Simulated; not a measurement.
# Charge state −2 of V_Th in ThSiO4 (I4_1/amd)

One charge state (−2) of a vacancy in ThSiO4 (I4_1/amd), run in a cell of 96 host atoms with 1 Th taken out.

Main program and level: unnamed code; plane-wave PAW DFT, PBEsol; relaxation and single points of a defect supercell at fixed charge in a uniform background.

### Step 1. Starting point

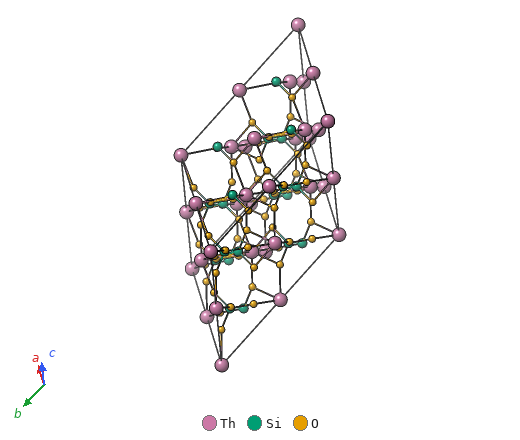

Start, viewed from a free direction; thorium pink, silicon teal, oxygen orange. Bonds to atoms that aren't drawn are left out. Some periodic images of atoms are drawn too.

The cell holds 95 atoms: 15 Th, 16 Si and 64 O. Its edges and angles: a = 11.891 Å, b = 11.891 Å, c = 11.891 Å, α = 106.3°, β = 106.3°, γ = 116.0°. It derives from ThSiO4 (space group I4_1/amd). Nearest the centre at fractional (0.750, 0.750, 0.500): O94 at 2.36 Å, O79 at 2.36 Å, O89 at 2.36 Å, O82 at 2.36 Å, O56 at 2.45 Å, O48 at 2.45 Å, O88 at 2.45 Å, O81 at 2.45 Å. The cell carries charge −2.

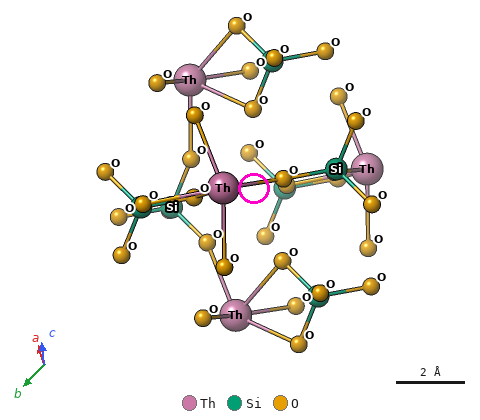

The atoms within 5 Å of the centre. A ring marks the centre wherever it is empty.

Screening for the image-charge correction: ε∞ = (3.70, 3.70, 3.93), ε0 = (13.49, 13.49, 12.00), from a response run on this crystal (DFPT, PBEsol) at that run's own cell.

The cell's shortest repeat is 11.9 Å.

### Step 2. Relaxing the atoms, PBEsol

Each atom starts 0.05 Å or so off its site in a random direction: a symmetric start keeps its symmetry, and would miss off-centre moves and Jahn–Teller distortions. Forces are taken at the zone centre alone. The cell holds 2 electrons more than the neutral one, with a uniform background that keeps it neutral on the whole.

A first try with fixed occupations did not converge (60 cycles in all, 40 s). This run has a Fermi–Dirac width of 0.01 eV.

qm2.relax_smeared/input.yaml reads:

```yaml
crystal:
  lattice:
    - [-3.56516472, 3.56516472, 3.15100378]
    - [3.56516472, -3.56516472, 3.15100378]
    - [3.56516472, 3.56516472, -3.15100378]
  atoms:
    - { symbol: Th, position: [0.5, 0.5, 0.0] }
    - { symbol: Th, position: [0.25, 0.75, 0.5] }
    - { symbol: Si, position: [0.0, 0.0, 0.0] }
    - { symbol: Si, position: [0.75, 0.25, 0.5] }
    - { symbol: O, position: [0.166937, 0.344175, 0.177237] }
    - { symbol: O, position: [0.7397, 0.416937, 0.322763] }
    - { symbol: O, position: [0.094175, 0.416937, 0.677237] }
    - { symbol: O, position: [0.166937, 0.9897, 0.822763] }
    - { symbol: O, position: [0.655825, 0.833063, 0.822763] }
    - { symbol: O, position: [0.583063, 0.2603, 0.677237] }
    - { symbol: O, position: [0.583063, 0.905825, 0.322763] }
    - { symbol: O, position: [0.0103, 0.833063, 0.177237] }
  supercell: [2, 2, 2]
  defects: [{ vacancy: 84 }]
total_charge: -2
basis:
  ecutwfc: 420
  xc_grid: 2
hamiltonian:
  xc: pbesol
  pseudopotentials: { kind: paw, paw: { folder: soft_1 }, xc_functional: pbe }
kpoints:
  mp_grid: { grid: [1, 1, 1] }
scf:
  occupations: { method: fermi_dirac, width: 0.01 }
  max_iter: 60
output:
  forces: true
  charged_corrections:
    epsilon: [3.7, 3.7, 3.93]
    static_epsilon: [13.49, 13.49, 12.0]
    defect_position: [0.75, 0.75, 0.5]
relax:
  f_tol: 0.02
  max_steps: 60
  random_displacement: { amplitude: 0.05, seed: 3245 }
checkpoint:
  write: "../qm2.relax_smeared.run"
  compress: false
  write_wavefunctions: true
  write_every: 100000
```

Command:

```
$ dft run input.yaml --threads 4 --pin off --max-ram 17899MiB --backend cpu --events-out ev --progress --plain --runs-dir out
```

Numbers of over 12 decimals in the logs are rounded to 6 here.

The program printed:

```text
[... repeated set-up lines and file paths are left out, and long positions are rounded to six places ...]
Engine: dft, aarch64-unknown-linux-gnu
Pseudopotentials: kind: paw
Pseudopotential: Th, paw, valence charge 12, recommended cutoff 420 eV (normal), soft_1/Th.paw
Pseudopotential: Si, paw, valence charge 4, recommended cutoff 420 eV (normal), soft_1/Si.paw
Pseudopotential: O, paw, valence charge 6, recommended cutoff 420 eV (normal), soft_1/O.paw
Functional definition: PBEsol
  exchange = pbesol_x
  correlation = pbesol_c
Crystal: 95 atoms, lattice volume = 1281.617 Å³
Basis set: ecut = 420 eV, 25017 PW (Γ), exchange–correlation on 160×160×160 points (8 copies of the dense FFT grid, shifted against one another)
Bands: 410, of which v1, the nominal top of the filled ones, is band 315 counted from 1 (314 counted from 0)
Symmetry: 1 space group operations
k-points: 1
Non-local potential: Th, projectors of the file, l = 0: 3, l = 1: 2, l = 2: 2, l = 3: 3
Non-local potential: Si, projectors of the file, l = 0: 2, l = 1: 2, l = 2: 1
Non-local potential: O, projectors of the file, l = 0: 2, l = 1: 2, l = 2: 1
PAW form: soft (Blöchl's): semilocal exchange-correlation on the pseudo side does not see the compensation charge
PAW frozen core: Th, regenerated for the run's functional, and the local potential with it (the file was generated under x = pbe(κ = 0.804, μ = 0.219515), c = pbe(β = 0.066725))
PAW frozen core: Si, regenerated for the run's functional, and the local potential with it (the file was generated under x = pbe(κ = 0.804, μ = 0.219515), c = pbe(β = 0.066725))
PAW frozen core: O, regenerated for the run's functional, and the local potential with it (the file was generated under x = pbe(κ = 0.804, μ = 0.219515), c = pbe(β = 0.066725))
PAW one-centre angular grid: Th, 590 points (default); XC on 64 Gauss nodes
PAW one-centre angular grid: Si, 110 points (default); XC on 64 Gauss nodes
PAW one-centre angular grid: O, 110 points (default); XC on 64 Gauss nodes
Initial density: superposition of atomic densities (chi_scale 0.1, normalization cell, long waves kept (reshape's long-wave potential 0.46 eV rms))
Initial wavefunctions: pseudopotential atomic-orbital guess
Functional: x = pbesol(κ = 0.804, μ = 0.123457), c = pbesol(β = 0.046)
SCF iter   1: F=—  HF=-241913.576061 eV  |F-HF|=—  |Δ(HF+E_count)|=         —  Δρ=6.66e-2  dr2=1.04e2  ethr=3.10e-3  ⟨swp⟩=7.0  Hψ=1549  notcnv=0  defer=36
preconditioner: auto → Kerker (q_TF=auto, 2.424 Å⁻¹)  [metal: Δε(μ)=0.020 eV  Ē_g=11.553 eV  σ=0.010 eV  W_gap=0.46  n_scr=296 (ndim 8)  ℏωp=25.4 eV  f_vac=0.003  D(μ)=78.55/eV (n_scr^D=846)]
SCF iter   2: F=—  HF=-241899.509525 eV  |F-HF|=—  |Δ(HF+E_count)|=    1.41e1  Δρ=4.15e-2  dr2=4.45e1  ethr=3.10e-3  ⟨swp⟩=3.0  Hψ=690  notcnv=0  defer=80
SCF iter   3: F=—  HF=-241892.672744 eV  |F-HF|=—  |Δ(HF+E_count)|=    6.84e0  Δρ=4.10e-2  dr2=2.93e1  ethr=3.10e-3  ⟨swp⟩=3.0  Hψ=743  notcnv=0  defer=80
SCF iter   4: F=—  HF=-241891.753110 eV  |F-HF|=—  |Δ(HF+E_count)|=   9.20e-1  Δρ=4.20e-2  dr2=3.22e1  ethr=3.10e-3  ⟨swp⟩=3.0  Hψ=727  notcnv=0  defer=85
SCF iter   5: F=—  HF=-241890.297538 eV  |F-HF|=—  |Δ(HF+E_count)|=    1.46e0  Δρ=3.56e-2  dr2=2.20e1  ethr=3.10e-3  ⟨swp⟩=3.0  Hψ=579  notcnv=0  defer=85
SCF iter   6: F=—  HF=-241889.010782 eV  |F-HF|=—  |Δ(HF+E_count)|=    1.29e0  Δρ=1.62e-2  dr2=4.03e0  ethr=3.10e-3  ⟨swp⟩=2.0  Hψ=488  notcnv=0  defer=85
SCF iter   7: F=—  HF=-241889.107065 eV  |F-HF|=—  |Δ(HF+E_count)|=   9.63e-2  Δρ=2.35e-2  dr2=8.48e0  ethr=6.40e-4  ⟨swp⟩=2.0  Hψ=337  notcnv=0  defer=85
SCF iter   8: F=—  HF=-241888.852503 eV  |F-HF|=—  |Δ(HF+E_count)|=   2.55e-1  Δρ=1.16e-2  dr2=2.15e0  ethr=6.40e-4  ⟨swp⟩=2.0  Hψ=335  notcnv=0  defer=85
SCF iter   9: F=—  HF=-241889.059762 eV  |F-HF|=—  |Δ(HF+E_count)|=   2.07e-1  Δρ=1.75e-2  dr2=5.81e0  ethr=3.41e-4  ⟨swp⟩=3.0  Hψ=501  notcnv=0  defer=84  recentre
SCF iter  10: F=—  HF=-241888.875054 eV  |F-HF|=—  |Δ(HF+E_count)|=   1.85e-1  Δρ=1.16e-2  dr2=2.34e0  ethr=3.41e-4  ⟨swp⟩=1.0  Hψ=326  notcnv=0  defer=84
SCF iter  11: F=—  HF=-241888.843669 eV  |F-HF|=—  |Δ(HF+E_count)|=   3.14e-2  Δρ=7.11e-3  dr2=9.28e-1  ethr=3.41e-4  ⟨swp⟩=1.0  Hψ=326  notcnv=0  defer=84
SCF iter  12: F=—  HF=-241888.841619 eV  |F-HF|=—  |Δ(HF+E_count)|=   2.05e-3  Δρ=5.02e-3  dr2=3.84e-1  ethr=1.47e-4  ⟨swp⟩=1.0  Hψ=326  notcnv=0  defer=84
SCF iter  13: F=—  HF=-241888.838355 eV  |F-HF|=—  |Δ(HF+E_count)|=   3.26e-3  Δρ=1.82e-3  dr2=5.13e-2  ethr=6.10e-5  ⟨swp⟩=1.0  Hψ=326  notcnv=0  defer=84
SCF iter  14: F=—  HF=-241888.838726 eV  |F-HF|=—  |Δ(HF+E_count)|=   3.71e-4  Δρ=1.40e-3  dr2=3.35e-2  ethr=8.15e-6  ⟨swp⟩=1.0  Hψ=326  notcnv=0  defer=84
SCF iter  15: F=—  HF=-241888.839081 eV  |F-HF|=—  |Δ(HF+E_count)|=   3.55e-4  Δρ=9.71e-4  dr2=1.96e-2  ethr=5.31e-6  ⟨swp⟩=1.0  Hψ=326  notcnv=0  defer=84
SCF iter  16: F=—  HF=-241888.838954 eV  |F-HF|=—  |Δ(HF+E_count)|=   1.28e-4  Δρ=5.97e-4  dr2=6.43e-3  ethr=3.11e-6  ⟨swp⟩=1.0  Hψ=326  notcnv=0  defer=84
SCF iter  17: F=—  HF=-241888.841135 eV  |F-HF|=—  |Δ(HF+E_count)|=   2.18e-3  Δρ=2.20e-4  dr2=1.10e-3  ethr=1.02e-6  ⟨swp⟩=1.0  Hψ=410  notcnv=0  defer=84
SCF iter  18: F=—  HF=-241888.841111 eV  |F-HF|=—  |Δ(HF+E_count)|=   2.38e-5  Δρ=1.02e-4  dr2=1.74e-4  ethr=1.75e-7  ⟨swp⟩=1.0  Hψ=326  notcnv=0  defer=84
SCF iter  19: F=—  HF=-241888.841108 eV  |F-HF|=—  |Δ(HF+E_count)|=   3.52e-6  Δρ=3.56e-5  dr2=2.48e-5  ethr=2.76e-8  ⟨swp⟩=1.0  Hψ=472  notcnv=0  defer=84
SCF iter  20: F=-241888.841101 eV  HF=-241888.841107 eV  |F-HF|=5.48e-6  |Δ(HF+E_count)|=   6.84e-7  Δρ=1.74e-5  dr2=6.20e-6  ethr=1.59e-9  ⟨swp⟩=3.0  Hψ=1138  notcnv=0
SCF 1 converged in 20 iterations: F = -241888.841101 eV  dr2 = 6.20e-6
  greatest PAW one-centre occupation: 0.981 electrons in one spin orbital (limit 2), on the Th atom at site 48 (counted from 0), in its partial waves of l = 0
relax step   1: F+E_penalty+E_count = -241888.84110149 eV  Δ(F+E_penalty+E_count) = +0.000e0 eV  max|allowed force component| = 4.286e0 eV/Å  Δτ_max = 0.0000 Å  (20 SCF iters, dr2 threshold 1.00e-5 eV, accepted)
[... the SCF cycles and remarks between the steps are left out from here to the last step ...]
relax step   2: F+E_penalty+E_count = -241891.96466455 eV  Δ(F+E_penalty+E_count) = -3.124e0 eV  max|allowed force component| = 2.281e0 eV/Å  Δτ_max = 0.1950 Å  (15 SCF iters, dr2 threshold 1.00e-4 eV, accepted)
relax step   3: F+E_penalty+E_count = -241893.05024963 eV  Δ(F+E_penalty+E_count) = -1.086e0 eV  max|allowed force component| = 4.475e-1 eV/Å  Δτ_max = 0.1448 Å  (18 SCF iters, dr2 threshold 1.00e-4 eV, accepted)
relax step   4: F+E_penalty+E_count = -241893.09171410 eV  Δ(F+E_penalty+E_count) = -4.146e-2 eV  max|allowed force component| = 9.774e-2 eV/Å  Δτ_max = 0.0336 Å  (16 SCF iters, dr2 threshold 1.25e-5 eV, accepted)
relax step   5: F+E_penalty+E_count = -241893.09462702 eV  Δ(F+E_penalty+E_count) = -2.913e-3 eV  max|allowed force component| = 4.319e-2 eV/Å  Δτ_max = 0.0129 Å  (18 SCF iters, dr2 threshold 5.97e-7 eV, accepted)
SCF iter   1: F=—  HF=-241893.092922 eV  |F-HF|=—  |Δ(HF+E_count)|=         —  Δρ=5.79e-4  dr2=6.95e-3  ethr=8.04e-5  ⟨swp⟩=4.0  Hψ=671  notcnv=0  defer=82
SCF iter   2: F=—  HF=-241893.092862 eV  |F-HF|=—  |Δ(HF+E_count)|=   6.02e-5  Δρ=3.17e-4  dr2=8.54e-4  ethr=1.10e-6  ⟨swp⟩=2.0  Hψ=534  notcnv=0  defer=84
SCF iter   3: F=—  HF=-241893.092909 eV  |F-HF|=—  |Δ(HF+E_count)|=   4.65e-5  Δρ=2.95e-4  dr2=1.27e-3  ethr=1.36e-7  ⟨swp⟩=2.0  Hψ=591  notcnv=0  defer=84
SCF iter   4: F=—  HF=-241893.092861 eV  |F-HF|=—  |Δ(HF+E_count)|=   4.75e-5  Δρ=1.28e-4  dr2=3.64e-4  ethr=1.36e-7  ⟨swp⟩=1.0  Hψ=326  notcnv=0  defer=84
SCF iter   5: F=—  HF=-241893.092830 eV  |F-HF|=—  |Δ(HF+E_count)|=   3.18e-5  Δρ=1.11e-4  dr2=2.50e-4  ethr=5.79e-8  ⟨swp⟩=1.0  Hψ=326  notcnv=0  defer=84
SCF iter   6: F=—  HF=-241893.092820 eV  |F-HF|=—  |Δ(HF+E_count)|=   9.17e-6  Δρ=7.84e-5  dr2=1.31e-4  ethr=3.97e-8  ⟨swp⟩=1.0  Hψ=326  notcnv=0  defer=84
SCF iter   7: F=—  HF=-241893.092805 eV  |F-HF|=—  |Δ(HF+E_count)|=   1.58e-5  Δρ=6.38e-5  dr2=8.32e-5  ethr=2.08e-8  ⟨swp⟩=2.0  Hψ=327  notcnv=0  defer=84
SCF iter   8: F=—  HF=-241893.095205 eV  |F-HF|=—  |Δ(HF+E_count)|=   2.40e-3  Δρ=4.21e-5  dr2=3.40e-5  ethr=1.32e-8  ⟨swp⟩=2.0  Hψ=327  notcnv=0  defer=84
SCF iter   9: F=—  HF=-241893.095204 eV  |F-HF|=—  |Δ(HF+E_count)|=   1.45e-6  Δρ=2.90e-5  dr2=1.60e-5  ethr=5.39e-9  ⟨swp⟩=2.0  Hψ=327  notcnv=0  defer=84
SCF iter  10: F=—  HF=-241893.095203 eV  |F-HF|=—  |Δ(HF+E_count)|=   6.53e-7  Δρ=1.98e-5  dr2=7.42e-6  ethr=2.54e-9  ⟨swp⟩=2.0  Hψ=327  notcnv=0  defer=84
SCF iter  11: F=—  HF=-241893.095203 eV  |F-HF|=—  |Δ(HF+E_count)|=   4.06e-7  Δρ=1.41e-5  dr2=4.07e-6  ethr=1.18e-9  ⟨swp⟩=1.0  Hψ=326  notcnv=0  defer=84
SCF iter  12: F=—  HF=-241893.095202 eV  |F-HF|=—  |Δ(HF+E_count)|=   2.05e-7  Δρ=9.64e-6  dr2=1.40e-6  ethr=6.47e-10  ⟨swp⟩=2.0  Hψ=327  notcnv=0  defer=84
SCF iter  13: F=—  HF=-241893.095202 eV  |F-HF|=—  |Δ(HF+E_count)|=   1.24e-7  Δρ=5.17e-6  dr2=4.92e-7  ethr=2.22e-10  ⟨swp⟩=2.0  Hψ=517  notcnv=0  defer=84
SCF iter  14: F=—  HF=-241893.095202 eV  |F-HF|=—  |Δ(HF+E_count)|=   2.43e-8  Δρ=3.81e-6  dr2=2.67e-7  ethr=7.81e-11  ⟨swp⟩=1.0  Hψ=326  notcnv=0  defer=84
SCF iter  15: F=—  HF=-241893.095202 eV  |F-HF|=—  |Δ(HF+E_count)|=   1.86e-8  Δρ=3.02e-6  dr2=1.51e-7  ethr=4.24e-11  ⟨swp⟩=2.0  Hψ=327  notcnv=0  defer=84
SCF iter  16: F=-241893.095202 eV  HF=-241893.095202 eV  |F-HF|=5.88e-8  |Δ(HF+E_count)|=   1.36e-8  Δρ=1.92e-6  dr2=6.72e-8  ethr=1.59e-11  ⟨swp⟩=3.0  Hψ=1023  notcnv=0
SCF 6 converged in 16 iterations: F = -241893.095202 eV  dr2 = 6.72e-8
relax step   6: F+E_penalty+E_count = -241893.09520217 eV  Δ(F+E_penalty+E_count) = -5.752e-4 eV  max|allowed force component| = 1.505e-2 eV/Å  Δτ_max = 0.0053 Å  (16 SCF iters, accepted)
NSCF: frozen V_eff on 1 k-points
the band table was solved once a step of the walk had ended and its energy, with any forces and stress, was formed, with the checks that follow a solve (1835 applications of the Hamiltonian). They found nothing against the state; [...]
SCF converged after 16 iterations
Free energy (F): -241893.095202 eV
Harris-Foulkes:  -241893.095202 eV  (|F-HF|=5.88e-8)
Internal energy: -241893.052237 eV  (E = F + TS)
E sigma→0 (E₀):  -241893.073719 eV
Entropy (-TS):   -0.042966 eV (-0.452 meV/atom)
Fermi energy:    7.138339 eV
--- Per-component energies (eV) ---
  E_band       = -1042.374878
  E_kinetic    = 14987.363070
  E_local      = -31562.810816  (includes V_loc(G=0)·N_el)
  E_nonlocal   = 5982.140901
  E_hartree    = 11220.310108
  E_xc         = -14394.802714
  E_vxc        = -9344.302425  (∫ρ·V_xc dr)
  E_paw        = -193118.469574  (= ΣΔE_a)
  E_vpaw       = -3545.438263  (= ΣTr[D̂ρ^β])
  E_aug_tail   = 0.050371  (compensation charges beyond the density's cutoff)
  E_ewald      = -35011.653582
  E_core_change = 4.819999  (= ΣΔE_core)
  E_smearing   = -0.042966  (= −TS)
  E_closure    = 0.000000  (closes the sum)
  E_deformation_potential = -33.868834  (in the stress; not in F)
  Σ components = -241893.095202   (vs F -241893.095202, Δ=0.00e0)
--- Forces (eV/Å), atoms counted from 1 ---
  atom   1  Th    -0.00167980     0.00134306     0.00041708
  atom   2  Th     0.00014573     0.00612032     0.00149638
  [... 12 atoms left out ...]
  atom  15  Si    -0.00040250    -0.00139526     0.00013203
  [... 32 atoms left out ...]
  atom  48  O      0.00085921    -0.00495535    -0.00388146
  [... 7 atoms left out ...]
  atom  56  O     -0.00790476     0.00070192     0.00246469
  [... 22 atoms left out ...]
  atom  79  O      0.00049873    -0.00067784     0.00535278
  [... 1 atom left out ...]
  atom  81  O     -0.00012811    -0.00769795    -0.00575827
  atom  82  O     -0.00045360     0.00027915    -0.00633336
  [... 3 atoms left out ...]
  atom  86  Si     0.00061610    -0.00079736     0.00618937
  [... 1 atom left out ...]
  atom  88  O     -0.00087078     0.00181406     0.00095297
  atom  89  O     -0.00020426    -0.00308914     0.00228988
  [... 4 atoms left out ...]
  atom  94  O     -0.00188303    -0.00062309    -0.00315072
  [... 1 atom left out ...]
  max |Σ_I F_I| component: 9.16e-5 eV/Å
--- Charged-cell corrections in eV (Makov–Payne, q = -2.000 e, ε = [13.490, 13.490, 12.000]) ---
  F (periodic)     = -241893.095202  (uncorrected; the corrections below are reported, never added to it)
  E_corr1          = +0.590221  (monopole, q²α_M/2ε̄L, of the cell on which ε is isotropic)
  F Makov-Payne    = -241892.504981  (F + E_corr1; no measured alignment; for a localised charge, not one spread in a band: unchecked)
  no potential alignment in this run, which stands beside a crystal: run the host's input off dft write-host-input, and read the two finished runs by dft place-levels (neither reads a slab, a wire or a sheet, whose cell leaves a vacuum)
--- Band table (eV) ---
  k-point 0: bands = ["-29.5274", "-29.5164", "-29.5157", "-29.5038", [... 402 left out ...] "13.2820", "13.3070", "13.3162", "13.3166"]
--- Relaxed structure (6 steps of the walk, 6 accepted, 0 SCFs on fresh bases) ---
  F+E_penalty+E_count = -241893.09520217 eV   max|allowed force component| = 1.505e-2 eV/Å
  atoms:
    - { symbol: Th, position: [0.250744, 0.249125, 0.000175] }
    - { symbol: Th, position: [0.123221, 0.373140, 0.250151] }
    [... 12 atoms left out ...]
    - { symbol: Si, position: [0.000387, 0.000318, 0.500122] }
    [... 32 atoms left out ...]
    - { symbol: O, position: [0.025332, 0.930729, 0.594554] }
    [... 7 atoms left out ...]
    - { symbol: O, position: [0.569516, 0.475120, 0.405913] }
    [... 22 atoms left out ...]
    - { symbol: O, position: [0.536303, 0.705793, 0.330555] }
    [... 1 atom left out ...]
    - { symbol: O, position: [0.836322, 0.930701, 0.405758] }
    - { symbol: O, position: [0.794109, 0.624546, 0.330698] }
    [... 3 atoms left out ...]
    - { symbol: Si, position: [0.499529, 0.499442, 0.500139] }
    [... 1 atom left out ...]
    - { symbol: O, position: [0.569293, 0.663625, 0.594375] }
    - { symbol: O, position: [0.875497, 0.705815, 0.669779] }
    [... 4 atoms left out ...]
    - { symbol: O, position: [0.794133, 0.963481, 0.669683] }
    [... 1 atom left out ...]
```

Elapsed: 2 min, on 4 threads of Arm Neoverse V2, shared host; peak memory 1.9 GiB; 7.4 min of CPU time.

The steps of the relaxation:

```
step  energy less that of the first step (eV)  largest force component (eV/Å)
   1                                   0.0000                          4.2856
   2                                  -3.1236                          2.2813
   3                                  -4.2091                          0.4475
   4                                  -4.2506                          0.0977
   5                                  -4.2535                          0.0432
   6                                  -4.2541                          0.0150
```

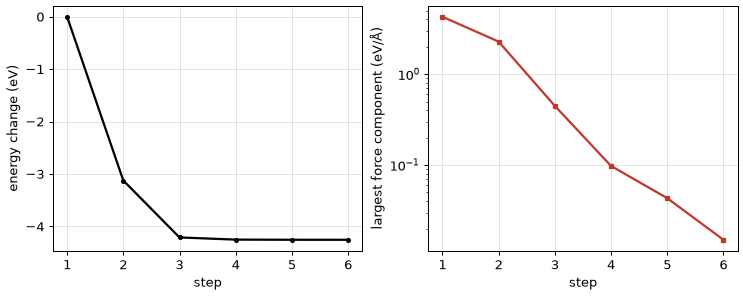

Energy and largest force along the relaxation.

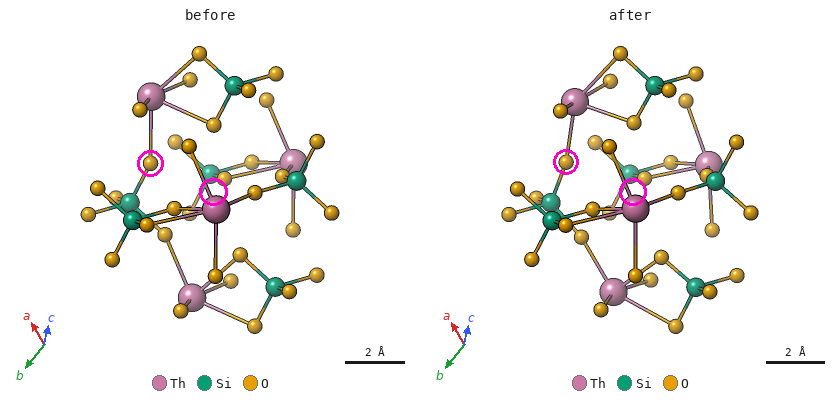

Before and after: the atoms that start within 5 Å of the centre. O48, which moves most, is ringed if it is among them. A ring with no atom in it marks the empty centre.

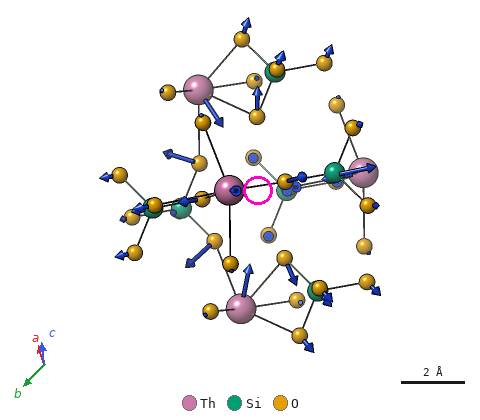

Displacements in the relaxation from the typed sites near the centre, exaggerated, the mean shift taken out; the longest in the cell stands for 0.20 Å. A ring marks the centre wherever it is empty.

The atoms that moved most (Å, from the sites as typed, ahead of the random displacement, the mean shift of all atoms taken out):

```
atom      dx      dy      dz  length
 O48  -0.001   0.083   0.181   0.199
 O81   0.001  -0.083   0.180   0.198
 O88   0.081  -0.002  -0.177   0.195
 O56  -0.081   0.000  -0.176   0.194
Th38   0.000  -0.155  -0.079   0.174
Th74   0.000   0.153  -0.080   0.172
Th85  -0.153   0.000   0.079   0.172
Th50   0.152   0.000   0.079   0.172
```

The largest force component ends at 0.0150 eV/Å, within the tolerance of 0.02 eV/Å. The energy fell by 4.25 eV, counted from the randomly displaced start.

Neighbours of the ideal centre at the end:

```
atom  distance (Å)
 O82         2.479
 O94         2.480
 O79         2.480
 O89         2.484
 O56         2.644
 O81         2.644
 O88         2.646
 O48         2.648
```

(Continued in part 2 of 2.)

[Logs are printed without paths, hosts, clocks, repeated set-up lines and the standing remarks that a program may print on its own settings, such as how far it seeks lower states.]

[Hosts, paths, dates, database ids (printed as entryN), source tags and the programs' standing remarks are cut or masked in the printed files.]

[A defect's name tells the site on which it was built; relaxed atoms can leave that site.]

[For some hosts the program warned that the k-mesh of the response run may be too coarse for force constants and the static dielectric constant; such warnings are not shown here.]
